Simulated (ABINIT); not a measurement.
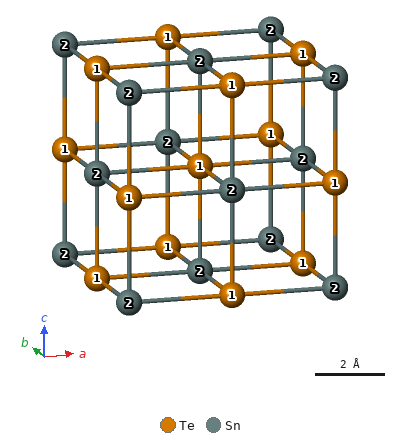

*The structure as given in the input (ball-and-stick view of the cell 4 times as large as that of the calculation, set on its symmetry axes, seen slightly off an axis; atoms are numbered from 1 in the order of the input). An atom can appear more than once, as a periodic image.*

Effective mass calculation of SnTe (part 1 of 2)

- system: SnTe (Fm-3m, 2 atoms in the cell)
- method: Kohn-Sham DFT of a periodic cell, PBE, PseudoDojo NC SR PBE v0.4.1 standard, no spin polarisation (ABINIT 10.8.3)

The structure derives from an entry of the Crystallography Open Database.

Input:
```
# Datasets
ndtset 3

# Pseudopotentials
pp_dirpath "./"
pseudos "Te.upf, Sn.upf"

# Structure
acell 8.4205719959 8.4205719959 8.4205719959
rprim
     0.0000000000     0.7071067812     0.7071067812
     0.7071067812     0.0000000000     0.7071067812
     0.7071067812     0.7071067812     0.0000000000
ntypat 2
znucl 52 50
natom 2
typat 1 2
xred
            1/2            1/2            1/2
            0.0            0.0            0.0

# Plane-wave basis
ecut 35.0

# Exchange and correlation
ixc 11

# Bands and occupations
occopt 1

# SCF cycle
nstep 80
diemac 6.0

# Output
iomode 3
prteig 0
prtebands 0

# Dataset 1: ground state
kptopt1 1
ngkpt1 5 5 5
nshiftk1 1
shiftk1 0.0 0.0 0.0
nband1 15
tolvrs1 1.0e-14
prtden1 1
prtwf1 0

# Datasets 2 and 3: the band edges
kptopt2 0
nkpt2 1
kpt2
  -0.2000000000 0.2000000000 0.0
istwfk2 1*1
nband2 20
getden2 1
kptopt3 0
nkpt3 1
kpt3
  -0.2000000000 0.2000000000 0.0
istwfk3 1*1
nband3 20
getden3 1

# Dataset 2: bands at fixed density
iscf2 -2
nbdbuf2 2
tolwfr2 1.0e-20
nstep2 200

# Dataset 3: effective masses
iscf3 -3
getwfk3 2
rfelfd3 2
rfdir3 1 1 1
nqpt3 1
qpt3 0.0 0.0 0.0
tolwfr3 1.0e-20
nbdbuf3 2
nstep3 200
efmas3 1
efmas_bands3 15 16
efmas_calc_dirs3 1
efmas_n_dirs3 5
efmas_dirs3
  1 0 0
  0 1 0
  0 0 1
  1 1 0
  1 1 1
efmas_ntheta3 100
prtwf3 0
prtden3 0
prtpot3 0
```

Machine: 1 thread of Intel Xeon @ 2.90GHz (Ice Lake), 32 GiB of memory available, shared host.

Launched with:
```bash
abinit run.abi > log 2>&1
```

Output:
```
.Version 10.8.3 of ABINIT
 DATASET    1 : space group Fm -3 m (#225); Bravais cF (face-center cubic)
================================================================================
 Values of the parameters that define the memory need for DATASET  1.
     intxc =       0    ionmov =       0      iscf =       7    lmnmax =       6
     lnmax =       6     mgfft =      48  mpssoang =       3    mqgrid =    3001
     natom =       2  nloc_mem =       1    nspden =       1   nspinor =       1
    nsppol =       1      nsym =      48    n1xccc =    2501    ntypat =       2
    occopt =       1   xclevel =       2
       mpw =        4193          nfft =      110592          nkpt =          10
================================================================================
================================================================================

 DATASET    2 : space group Fm -3 m (#225); Bravais cF (face-center cubic)
================================================================================
 Values of the parameters that define the memory need for DATASET  2.
     intxc =       0    ionmov =       0      iscf =      -2    lmnmax =       6
     lnmax =       6     mgfft =      48  mpssoang =       3    mqgrid =    3001
     natom =       2  nloc_mem =       1    nspden =       1   nspinor =       1
    nsppol =       1      nsym =      48    n1xccc =    2501    ntypat =       2
    occopt =       1   xclevel =       2
       mpw =        4181          nfft =      110592          nkpt =           1
================================================================================
================================================================================

 DATASET    3 : space group Fm -3 m (#225); Bravais cF (face-center cubic)
================================================================================
 Values of the parameters that define the memory need for DATASET  3 (RF).
     intxc =       0      iscf =      -3    lmnmax =      18     lnmax =       6
     mgfft =      48  mpssoang =       3    mqgrid =    3001     natom =       2
  nloc_mem =       1    nspden =       1   nspinor =       1    nsppol =       1
      nsym =      48    n1xccc =    2501    ntypat =       2    occopt =       1
   xclevel =       2
      nfft =      110592          nkpt =           1
================================================================================
================================================================================

--------------------------------------------------------------------------------
------------- Echo of variables that govern the present computation ------------
--------------------------------------------------------------------------------
 -outvars: echo values of preprocessed input variables --------
            acell      8.4205719959E+00  8.4205719959E+00  8.4205719959E+00 Bohr
              amu      1.27600000E+02  1.18710000E+02
           diemac      6.00000000E+00
             ecut      3.50000000E+01 Hartree
           getden1          0
           getden2          1
           getden3          1
           getwfk1          0
           getwfk2          0
           getwfk3          2
             iscf1          7
             iscf2         -2
             iscf3         -3
              ixc          11
           jdtset        1    2    3
           kptopt1          1
           kptopt2          0
           kptopt3          0
         kptrlatt        5    0    0      0    5    0      0    0    5
          kptrlen1     4.21028600E+01
          kptrlen2     3.00000000E+01
          kptrlen3     3.00000000E+01
            natom           2
            nband1         15
            nband2         20
            nband3         20
           nbdbuf1          0
           nbdbuf2          2
           nbdbuf3          2
           ndtset           3
            ngfft          48      48      48
             nkpt1         10
             nkpt2          1
             nkpt3          1
             nqpt1          0
             nqpt2          0
             nqpt3          1
            nstep1         80
            nstep2        200
            nstep3        200
             nsym          48
           ntypat           2
        optdriver1          0
        optdriver2          0
        optdriver3          1
           prtden1          1
           prtden2          1
           prtden3          0
        prtebands           0
           prteig           0
            prtwf1          0
            prtwf2          1
            prtwf3          0
           rfelfd1          0
           rfelfd2          0
           rfelfd3          2
            rprim      0.0000000000E+00  7.0710678120E-01  7.0710678120E-01
                       7.0710678120E-01  0.0000000000E+00  7.0710678120E-01
                       7.0710678120E-01  7.0710678120E-01  0.0000000000E+00
           shiftk1     0.00000000E+00  0.00000000E+00  0.00000000E+00
           shiftk2     5.00000000E-01  5.00000000E-01  5.00000000E-01
           shiftk3     5.00000000E-01  5.00000000E-01  5.00000000E-01
          spgroup         225
           tolvrs1     1.00000000E-14
           tolvrs2     0.00000000E+00
           tolvrs3     0.00000000E+00
           tolwfr1     0.00000000E+00
           tolwfr2     1.00000000E-20
           tolwfr3     1.00000000E-20
            typat      1  2
           useylm1          0
           useylm2          0
           useylm3          1
           xangst      3.1508499979E+00  3.1508499979E+00  3.1508499979E+00
                       0.0000000000E+00  0.0000000000E+00  0.0000000000E+00
            xcart      5.9542435599E+00  5.9542435599E+00  5.9542435599E+00
                       0.0000000000E+00  0.0000000000E+00  0.0000000000E+00
             xred      5.0000000000E-01  5.0000000000E-01  5.0000000000E-01
                       0.0000000000E+00  0.0000000000E+00  0.0000000000E+00
            znucl       52.00000   50.00000

================================================================================

 chkinp: Checking input parameters for consistency, jdtset=   1.

 chkinp: Checking input parameters for consistency, jdtset=   2.

 chkinp: Checking input parameters for consistency, jdtset=   3.

================================================================================
== DATASET  1 ==================================================================

--- !DatasetInfo
iteration_state: {dtset: 1, }
dimensions: {natom: 2, nkpt: 10, mband: 15, nsppol: 1, nspinor: 1, nspden: 1, mpw: 4193, }
cutoff_energies: {ecut:  35.0, pawecutdg:  -1.0, }
electrons: {nelect:   3.00000000E+01, charge:   0.00000000E+00, occopt:   1.00000000E+00, tsmear:   1.00000000E-02, }
meta: {optdriver: 0, ionmov: 0, optcell: 0, iscf: 7, paral_kgb: 0, }
...

 Exchange-correlation functional for the present dataset will be:
  GGA: Perdew-Burke-Ernzerhof functional - ixc=11
  J.P.Perdew, K.Burke, M.Ernzerhof, PRL 77, 3865 (1996)

 Real(R)+Recip(G) space primitive vectors, cartesian coordinates (Bohr,Bohr^-1):
 R(1)=  0.0000000  5.9542436  5.9542436  G(1)= -0.0839737  0.0839737  0.0839737
 R(2)=  5.9542436  0.0000000  5.9542436  G(2)=  0.0839737 -0.0839737  0.0839737
 R(3)=  5.9542436  5.9542436  0.0000000  G(3)=  0.0839737  0.0839737 -0.0839737
 Unit cell volume ucvol=  4.2219179E+02 bohr^3
 Angles (23,13,12)=  6.00000000E+01  6.00000000E+01  6.00000000E+01 degrees

 getcut: wavevector=  0.0000  0.0000  0.0000  ngfft=  48  48  48
         ecut(hartree)=     35.000   => boxcut(ratio)=   2.14043

--- Pseudopotential description ------------------------------------------------
- pspini: atom type   1  psp file is ./Te.upf
  52.00000  16.00000  171031                  znucl, zion, pspdat
12 -101130 2 -1 1294                          pspcod,pspxc,lmax,lloc,mmax
     nproj     2     2     2

- pspini: atom type   2  psp file is ./Sn.upf
  50.00000  14.00000  171031                  znucl, zion, pspdat
12 -101130 2 -1 1628                          pspcod,pspxc,lmax,lloc,mmax
     nproj     2     2     2

   2.08130891E+03                                ecore*ucvol(ha*bohr**3)
--------------------------------------------------------------------------------

================================================================================

--- !BeginCycle
iteration_state: {dtset: 1, }
solver: {iscf: 7, nstep: 80, nline: 4, wfoptalg: 0, }
tolerances: {tolvrs: 1.00E-14, }
...

     iter   Etot(hartree)      deltaE(h)  residm     vres2
 ETOT  1  -181.42611539593    -1.814E+02 5.509E-01 9.665E+02
 ETOT  2  -183.52153898765    -2.095E+00 3.659E-02 1.303E+03
 ETOT  3  -183.66227178253    -1.407E-01 8.684E-04 2.063E+02
 ETOT  4  -183.67731930691    -1.505E-02 1.565E-04 8.135E+01
 ETOT  5  -183.68579798618    -8.479E-03 5.138E-05 8.270E+00
 ETOT  6  -183.68678283597    -9.848E-04 2.032E-05 9.169E-02
 ETOT  7  -183.68679184474    -9.009E-06 8.666E-07 1.589E-02
 ETOT  8  -183.68679390073    -2.056E-06 4.424E-07 2.593E-04
 ETOT  9  -183.68679394777    -4.704E-08 2.394E-08 3.246E-05
 ETOT 10  -183.68679395490    -7.125E-09 1.126E-08 5.568E-08
 ETOT 11  -183.68679395538    -4.825E-10 5.397E-10 8.383E-09
 ETOT 12  -183.68679395546    -7.847E-11 2.503E-10 3.465E-10
 ETOT 13  -183.68679395546     2.558E-13 1.177E-11 5.677E-11
 ETOT 14  -183.68679395546    -9.379E-13 5.524E-12 1.155E-10
 ETOT 15  -183.68679395547    -9.209E-12 2.449E-13 3.092E-12
 ETOT 16  -183.68679395546     1.083E-11 1.183E-13 4.628E-12
 ETOT 17  -183.68679395546    -5.571E-12 5.733E-15 6.216E-13
 ETOT 18  -183.68679395546     4.832E-13 2.527E-15 1.549E-14
 ETOT 19  -183.68679395547    -6.764E-12 1.265E-16 1.743E-15

 At SCF step   19       vres2   =  1.74E-15 < tolvrs=  1.00E-14 =>converged.

 Cartesian components of stress tensor (hartree/bohr^3)
  sigma(1 1)= -7.26188971E-05  sigma(3 2)=  0.00000000E+00
  sigma(2 2)= -7.26188971E-05  sigma(3 1)=  0.00000000E+00
  sigma(3 3)= -7.26188971E-05  sigma(2 1)=  0.00000000E+00

--- !ResultsGS
iteration_state: {dtset: 1, }
comment   : Summary of ground state results
lattice_vectors:
- [  0.0000000,   5.9542436,   5.9542436, ]
- [  5.9542436,   0.0000000,   5.9542436, ]
- [  5.9542436,   5.9542436,   0.0000000, ]
lattice_lengths: [   8.42057,    8.42057,    8.42057, ]
lattice_angles: [ 60.000,  60.000,  60.000, ] # degrees, (23, 13, 12)
lattice_volume:   4.2219179E+02
convergence: {deltae: -6.764E-12, res2:  1.743E-15, residm:  1.265E-16, diffor: null, }
etotal    :  -1.83686794E+02
entropy   :   0.00000000E+00
fermie    :   1.89279646E-01
cartesian_stress_tensor: # hartree/bohr^3
- [ -7.26188971E-05,   0.00000000E+00,   0.00000000E+00, ]
- [  0.00000000E+00,  -7.26188971E-05,   0.00000000E+00, ]
- [  0.00000000E+00,   0.00000000E+00,  -7.26188971E-05, ]
pressure_GPa:   2.1365E+00
xred      :
- [  5.0000E-01,   5.0000E-01,   5.0000E-01, Te]
- [  0.0000E+00,   0.0000E+00,   0.0000E+00, Sn]
cartesian_forces: # hartree/bohr
- [ -0.00000000E+00,  -0.00000000E+00,  -0.00000000E+00, ]
- [ -0.00000000E+00,  -0.00000000E+00,  -0.00000000E+00, ]
force_length_stats: {min:   0.00000000E+00, max:   0.00000000E+00, mean:   0.00000000E+00, }
...

 Integrated electronic density in atomic spheres:
 ------------------------------------------------
 Atom  Sphere_radius  Integrated_density
    1        2.00000         11.91486491
    2        2.00000         10.51503168
================================================================================

 ----iterations are completed or convergence reached----

 Mean square residual over all n,k,spin=   84.684E-20; max=  12.645E-17
 reduced coordinates (array xred) for    2 atoms
       0.500000000000      0.500000000000      0.500000000000
       0.000000000000      0.000000000000      0.000000000000
 rms dE/dt=  0.0000E+00; max dE/dt=  0.0000E+00; dE/dt below (all hartree)
    1       0.000000000000      0.000000000000      0.000000000000
    2       0.000000000000      0.000000000000      0.000000000000

 cartesian coordinates (angstrom) at end:
    1      3.15084999791884     3.15084999791884     3.15084999791884
    2      0.00000000000000     0.00000000000000     0.00000000000000

 cartesian forces (hartree/bohr) at end:
    1     -0.00000000000000    -0.00000000000000    -0.00000000000000
    2     -0.00000000000000    -0.00000000000000    -0.00000000000000
 frms,max,avg= 0.0000000E+00 0.0000000E+00   0.000E+00  0.000E+00  0.000E+00 h/b

 cartesian forces (eV/Angstrom) at end:
    1     -0.00000000000000    -0.00000000000000    -0.00000000000000
    2     -0.00000000000000    -0.00000000000000    -0.00000000000000
 frms,max,avg= 0.0000000E+00 0.0000000E+00   0.000E+00  0.000E+00  0.000E+00 e/A
 length scales=  8.420571995900  8.420571995900  8.420571995900 bohr
              =  4.455974799975  4.455974799975  4.455974799975 angstroms
 Fermi (or HOMO) energy (hartree) =   0.18928   Average Vxc (hartree)=  -0.36463
 Eigenvalues (hartree) for nkpt=  10  k points:
 kpt#   1, nband= 15, wtk=  0.00800, kpt=  0.0000  0.0000  0.0000 (reduced coord)
  -1.16220   -1.16220   -1.16208   -1.16208   -1.16208   -0.60398   -0.60398   -0.60385
  -0.60385   -0.60385   -0.26910    0.02925    0.12307    0.12307    0.12307
 prteigrs : prtvol=0 or 1, do not print more k-points.

--- !EnergyTerms
iteration_state     : {dtset: 1, }
comment             : Components of total free energy in Hartree
kinetic             :  1.03941145125691E+02
hartree             :  4.44199017766437E+01
xc                  : -4.66712280738956E+01
Ewald energy        : -1.07509793820103E+02
psp_core            :  4.92977116313964E+00
local_psp           : -1.30980753955282E+02
non_local_psp       : -5.18158361716610E+01
total_energy        : -1.83686793955467E+02
total_energy_eV     : -4.99837229860814E+03
band_energy         : -1.76424093203408E+01
...

 Cartesian components of stress tensor (hartree/bohr^3)
  sigma(1 1)= -7.26188971E-05  sigma(3 2)=  0.00000000E+00
  sigma(2 2)= -7.26188971E-05  sigma(3 1)=  0.00000000E+00
  sigma(3 3)= -7.26188971E-05  sigma(2 1)=  0.00000000E+00
```
